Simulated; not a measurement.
# Electron bands of InGaSe₂

A single layer of InGaSe₂ with an oblique cell, 5.1 Å from its lowest to its highest nuclei, with a = 6.827 Å and b = 3.942 Å in the plane at 30.0°. The plot shows bands calculated with the PBE functional (a plane-wave cutoff of 420 eV and 13 × 13 × 1 k-points). Zero is the top of the valence band.

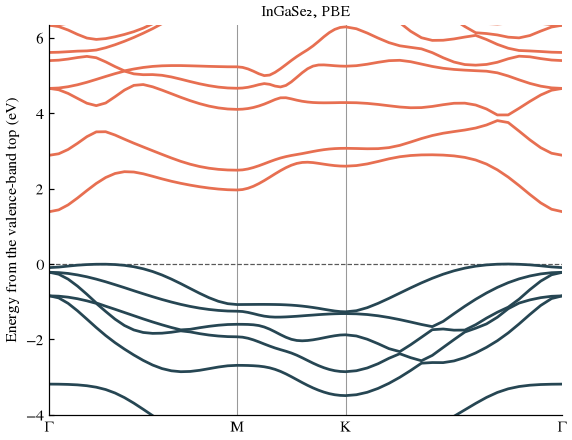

**Where on the path does the valence band peak?** Between Γ and K (about 25 % of the way from Γ). Another maximum, between Γ and M (about 30 % of the way from Γ), lies only 5 meV lower.

**Where is the bottom of the conduction band?** At Γ.

**Is the gap on this path direct, and how large is it?** Indirect, 1.39 eV; the smallest vertical gap is 1.48 eV.

PBE as a rule gives too small a gap, so the measured one is probably larger. Spin–orbit coupling is left out.

Run time: 13 s on 4 threads of Intel Xeon Platinum 8559C (Emerald Rapids), shared host (SCF and bands, PBE, InGaSe2, 4 atoms, k-mesh 13×13×1, cutoff 420 eV).
